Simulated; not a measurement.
# Run report: Ir3C, single-point calculation (part 1 of 2)

System: Ir3C (slab, 4 atoms in the cell).
Method: DFT LDA, scalar-relativistic, plane waves, PAW, PAW set soft_1, spin-polarised.

The structure derives from an entry of the Crystallography Open Database. Figures and captions count atoms from 1; the log counts them from 0 in places.

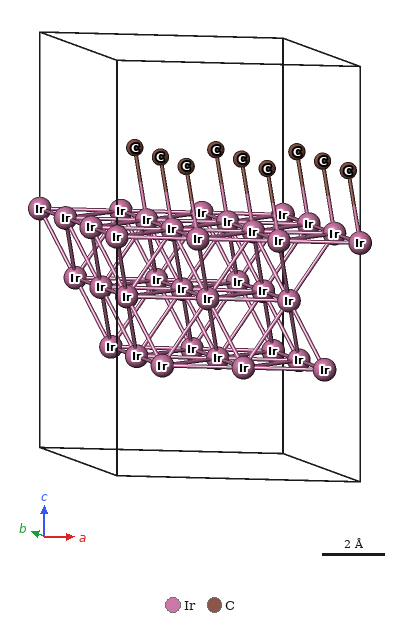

*The input geometry (ball-and-stick view of the 3 × 3 repeat of the cell, with the vacuum cut short, seen slightly off an axis). An atom can appear more than once, as a periodic image.*

Near neighbours in the periodic cell (some may lie outside the picture): Ir has 9 Ir at 2.64 to 2.69 Å; Ir has 12 Ir at 2.64 to 2.69 Å; Ir has 1 C at 2.39 Å and 9 Ir at 2.64 to 2.69 Å; C has 1 Ir at 2.39 Å.

The input:
```yaml
crystal:
  lattice:
    - [2.6946510889, 0.0, 0.0]
    - [-1.3473255444, 2.3336362973, 0.0]
    - [0.0, 0.0, 21.276954674]
  atoms:
    - { symbol: Ir, position: [0.6666666667, 0.3333333333, 0.1879968286] }
    - { symbol: Ir, position: [0.3333333333, 0.6666666667, 0.2885049938] }
    - { symbol: Ir, position: [0.0, 0.0, 0.3890103072] }
    - { symbol: C, position: [0.8888888889, -0.8888888889, 0.4985184598], spin: 2.0 }
basis:
  ecutwfc: 420
kpoints:
  mp_grid: { grid: [12, 12, 1] }
hamiltonian:
  xc: lda
  pseudopotentials: { kind: paw, paw: { folder: soft_1 } }
scf:
  occupations: { method: gaussian, width: 0.1 }
output:
  forces: true
  eigenvalues: true
  populations: true
  write_density: true
  write_potential: true
  elf: true
  volumetric_format: npy
magnetization:
  spin_polarized: true
efield:
  axis: 3
  dipole_correction: true
  ramp_width: 0.04
```

Hardware: 1 thread of Arm Neoverse V1, 24 GiB of memory available, shared host.

Run as:
```bash
dft run input.yaml --threads 1 --pin off --max-ram 3072MiB --backend cpu --events-out ev --progress --plain --runs-dir out
```

Log:
```
Warning: [file] the record states the generating functional pbe (its physics header spells it `PBE`), which answers neither for hamiltonian.xc's functional nor for the lda family's — results may be inconsistent (PPs are generated against a specific XC)
Warning: [file] the record states the generating functional pbe (its physics header spells it `PBE`), which answers neither for hamiltonian.xc's functional nor for the lda family's — results may be inconsistent (PPs are generated against a specific XC)
Engine: dft, aarch64-unknown-linux-gnu
Pseudopotentials: kind: paw
Pseudopotential: Ir, paw, valence charge 17, recommended cutoff 420 eV (normal), [file]
Pseudopotential: C, paw, valence charge 4, recommended cutoff 420 eV (normal), [file]
Functional definition: SPW92
  exchange = slater_x
  correlation = pw_c
Crystal: 4 atoms, lattice volume = 133.797 Å³
Basis set: ecut = 420 eV, 2657 PW (Γ)
Bands: 35, of which v1, the nominal top of the filled ones, is band 28 counted from 1 (27 counted from 0)
Symmetry: 2 space group operations
k-points: 43 of 144 (time reversal used)
Non-local potential: Ir, projectors of the file, l = 0: 3, l = 1: 2, l = 2: 2, l = 3: 1
Non-local potential: C, projectors of the file, l = 0: 2, l = 1: 2, l = 2: 1
PAW form: soft (Blöchl's): semilocal exchange-correlation on the pseudo side does not see the compensation charge
PAW frozen core: Ir, regenerated for the run's functional, and the local potential with it (the file was generated under x = pbe(κ = 0.804, μ = 0.2195149727645171), c = pbe(β = 0.06672455060314922))
PAW frozen core: C, regenerated for the run's functional, and the local potential with it (the file was generated under x = pbe(κ = 0.804, μ = 0.2195149727645171), c = pbe(β = 0.06672455060314922))
PAW one-centre angular grid: Ir, 590 points (default); XC on 64 Gauss nodes
PAW one-centre angular grid: C, 110 points (default); XC on 64 Gauss nodes
Initial density: superposition of atomic densities (neutral atoms: chi_scale 0, normalization atom)
Starting moments: Σ|m| = 2 μB on 1 of 4 sites
Initial wavefunctions: pseudopotential atomic-orbital guess
Functional: x = slater, c = lda
SCF iter   1: F=—  HF=-35230.185489 eV  |F-HF|=—  |Δ(HF+E_count)|=         —  Δρ=3.23e-2 (↑3.23e-2 ↓2.41e-2)  dr2=1.99e0  dr2_m=6.71e-1  M=0.413 μB ∫|m|=0.545 μB  β_m=0.38  ethr=3.10e-3  p=0.000 e·Å  D=2.98e-7 V/Å  ΔV_dip=-0.00 eV  dr2_dipole=6.02e-2  V_vac-E_F(+/−)=6.89/6.89 eV  ⟨swp⟩=8.8  Hψ=14917  notcnv=0
Mixer restart at iter 1: flushing history
efield: sawtooth ramp at fractional position 0.8233 (placed from the atoms, in the widest stretch of the axis that holds none; the zero of the levels goes with the place), width 0.0400; the density the first Hamiltonian is built on has a dipole p = 0.000 e·Å; the dipole correction subtracts the counter field D = 2.98e-7 V/Å, which shifts the + side's vacuum level by -0.00 eV against the − side's; the planar-averaged density in the ramp window peaks in size at 1.2e-6 e/Å³
preconditioner: auto → LDOS  [metal: Δε(μ)=0.012 eV  Ē_g=7.095 eV  σ=0.100 eV  W_gap=0.07  n_scr=14 (ndim 8)  ℏωp=17.9 eV  f_vac=0.534  D(μ)=3.24/eV (n_scr^D=14)]
spin=Collinear: LDOS preconditioning applied to the charge; magnetization (m = ρ↑ − ρ↓) channel mixes plain (no charge-response kernel on spin).
SCF iter   2: F=—  HF=-35229.862173 eV  |F-HF|=—  |Δ(HF+E_count)|=   3.23e-1  Δρ=2.29e-2 (↑2.29e-2 ↓1.79e-2)  dr2=4.45e-1  dr2_m=4.14e-1  M=0.203 μB ∫|m|=0.324 μB  β_m=0.51  ethr=3.10e-3  p=-0.012 e·Å  D=-1.58e-2 V/Å  ΔV_dip=0.34 eV  dr2_dipole=7.96e-3  V_vac-E_F(+/−)=6.89/6.55 eV  ⟨swp⟩=2.8  Hψ=5358  notcnv=0  defer=105
density mixer auto → msr1: a metal under ldos (density of states about μ 2.01 of a free-electron gas's, 14 screened modes)
SCF iter   3: F=—  HF=-35229.577421 eV  |F-HF|=—  |Δ(HF+E_count)|=   2.85e-1  Δρ=8.47e-3 (↑8.47e-3 ↓7.84e-3)  dr2=4.19e-2  dr2_m=7.35e-2  M=0.074 μB ∫|m|=0.137 μB  β_m=0.69  ethr=8.10e-4  p=-0.027 e·Å  D=-3.67e-2 V/Å  ΔV_dip=0.78 eV  dr2_dipole=1.37e-2  V_vac-E_F(+/−)=6.93/6.15 eV  ⟨swp⟩=2.8  Hψ=4898  notcnv=0  defer=105
SCF iter   4: F=—  HF=-35229.517169 eV  |F-HF|=—  |Δ(HF+E_count)|=   6.03e-2  Δρ=1.53e-3 (↑1.42e-3 ↓1.53e-3)  dr2=1.20e-2  dr2_m=1.96e-3  M=0.004 μB ∫|m|=0.027 μB  β_m=0.67  ethr=7.62e-5  p=-0.040 e·Å  D=-5.41e-2 V/Å  ΔV_dip=1.15 eV  dr2_dipole=2.17e-3  V_vac-E_F(+/−)=6.95/5.80 eV  ⟨swp⟩=2.7  Hψ=5663  notcnv=0  defer=101
SCF iter   5: F=—  HF=-35229.514897 eV  |F-HF|=—  |Δ(HF+E_count)|=   2.27e-3  Δρ=5.45e-4 (↑5.45e-4 ↓5.05e-4)  dr2=1.35e-3  dr2_m=2.34e-4  M=0.003 μB ∫|m|=0.015 μB  β_m=0.61  ethr=2.19e-5  p=-0.041 e·Å  D=-5.61e-2 V/Å  ΔV_dip=1.19 eV  dr2_dipole=1.09e-4  V_vac-E_F(+/−)=6.97/5.77 eV  ⟨swp⟩=2.6  Hψ=5104  notcnv=0  defer=100
SCF iter   6: F=—  HF=-35229.514634 eV  |F-HF|=—  |Δ(HF+E_count)|=   2.64e-4  Δρ=2.04e-4 (↑1.81e-4 ↓2.04e-4)  dr2=1.33e-4  dr2_m=3.27e-5  M=0.001 μB ∫|m|=0.009 μB  β_m=0.58  ethr=2.46e-6  p=-0.043 e·Å  D=-5.78e-2 V/Å  ΔV_dip=1.23 eV  dr2_dipole=1.29e-5  V_vac-E_F(+/−)=6.97/5.74 eV  ⟨swp⟩=2.6  Hψ=5045  notcnv=0  defer=100
SCF iter   7: F=—  HF=-35229.514633 eV  |F-HF|=—  |Δ(HF+E_count)|=   9.36e-7  Δρ=7.59e-5 (↑7.59e-5 ↓7.35e-5)  dr2=4.30e-6  dr2_m=5.61e-6  M=0.000 μB ∫|m|=0.004 μB  β_m=0.75  ethr=2.41e-7  p=-0.043 e·Å  D=-5.86e-2 V/Å  ΔV_dip=1.25 eV  dr2_dipole=7.95e-7  V_vac-E_F(+/−)=6.98/5.73 eV  ⟨swp⟩=2.8  Hψ=5236  notcnv=0  defer=100
SCF iter   8: F=—  HF=-35229.514639 eV  |F-HF|=—  |Δ(HF+E_count)|=   6.38e-6  Δρ=2.66e-5 (↑2.66e-5 ↓2.12e-5)  dr2=1.97e-6  dr2_m=5.84e-7  M=0.000 μB ∫|m|=0.002 μB  β_m=0.79  ethr=7.82e-9  p=-0.044 e·Å  D=-5.91e-2 V/Å  ΔV_dip=1.26 eV  dr2_dipole=5.14e-7  V_vac-E_F(+/−)=6.98/5.72 eV  ⟨swp⟩=3.0  Hψ=5779  notcnv=0  defer=100
SCF iter   9: F=—  HF=-35229.514639 eV  |F-HF|=—  |Δ(HF+E_count)|=   5.23e-7  Δρ=1.09e-5 (↑1.09e-5 ↓1.07e-5)  dr2=3.57e-7  dr2_m=1.27e-7  M=-0.000 μB ∫|m|=0.001 μB  β_m=0.85  ethr=3.57e-9  p=-0.044 e·Å  D=-5.91e-2 V/Å  ΔV_dip=1.26 eV  dr2_dipole=4.67e-8  V_vac-E_F(+/−)=6.98/5.72 eV  ⟨swp⟩=2.0  Hψ=4322  notcnv=0  defer=100
SCF iter  10: F=—  HF=-35229.514640 eV  |F-HF|=—  |Δ(HF+E_count)|=   4.92e-8  Δρ=3.19e-6 (↑2.77e-6 ↓3.19e-6)  dr2=5.92e-8  dr2_m=8.34e-9  M=-0.000 μB ∫|m|=0.000 μB  β_m=0.88  ethr=6.50e-10  p=-0.044 e·Å  D=-5.92e-2 V/Å  ΔV_dip=1.26 eV  dr2_dipole=7.99e-9  V_vac-E_F(+/−)=6.98/5.72 eV  ⟨swp⟩=2.6  Hψ=5127  notcnv=0  defer=100
SCF iter  11: F=—  HF=-35229.514640 eV  |F-HF|=—  |Δ(HF+E_count)|=   8.80e-9  Δρ=1.69e-6 (↑1.69e-6 ↓1.23e-6)  dr2=9.73e-9  dr2_m=2.08e-9  M=-0.000 μB ∫|m|=0.000 μB  β_m=0.93  ethr=1.08e-10  p=-0.044 e·Å  D=-5.92e-2 V/Å  ΔV_dip=1.26 eV  dr2_dipole=1.48e-9  V_vac-E_F(+/−)=6.98/5.72 eV  ⟨swp⟩=2.1  Hψ=4372  notcnv=0  defer=100
SCF iter  12: F=—  HF=-35229.514640 eV  |F-HF|=—  |Δ(HF+E_count)|=  7.64e-10  Δρ=8.83e-7 (↑6.29e-7 ↓8.83e-7)  dr2=1.82e-9  dr2_m=4.93e-10  M=-0.000 μB ∫|m|=0.000 μB  β_m=0.96  ethr=1.77e-11  p=-0.044 e·Å  D=-5.91e-2 V/Å  ΔV_dip=1.26 eV  dr2_dipole=2.36e-10  V_vac-E_F(+/−)=6.98/5.72 eV  ⟨swp⟩=2.4  Hψ=4754  notcnv=0  defer=100
SCF iter  13: F=-35229.514640 eV  HF=-35229.514640 eV  |F-HF|=7.13e-10  |Δ(HF+E_count)|=  1.16e-10  Δρ=3.35e-7 (↑3.35e-7 ↓2.82e-7)  dr2=6.96e-10  dr2_m=4.12e-11  M=0.000 μB ∫|m|=0.000 μB  ethr=3.32e-12  p=-0.044 e·Å  D=-5.91e-2 V/Å  ΔV_dip=1.26 eV  dr2_dipole=1.40e-10  V_vac-E_F(+/−)=6.98/5.72 eV  ⟨swp⟩=15.6  Hψ=23213  notcnv=0
SCF 1 converged in 13 iterations: F = -35229.514640 eV  dr2 = 6.96e-10
  greatest PAW one-centre occupation: 1.000 electrons in one spin orbital (limit 2), on the Ir atom at site 1 (counted from 0), in its partial waves of l = 0
```

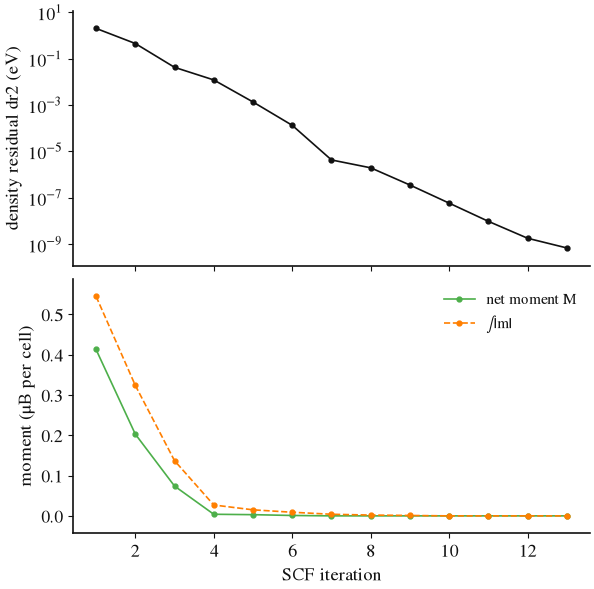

*Convergence of the self-consistent field: density residual dr2 and magnetic moment against the SCF iteration.*

The residual falls at every step. The net moment goes from 0.4 to 0.0 μB per cell, and ∫|m| falls to zero.

Run time: the LDA single point behind this (4 atoms in its input) took 65 s (wall time) on one thread of Arm Neoverse V1. The machine was shared, and the program was a development build.
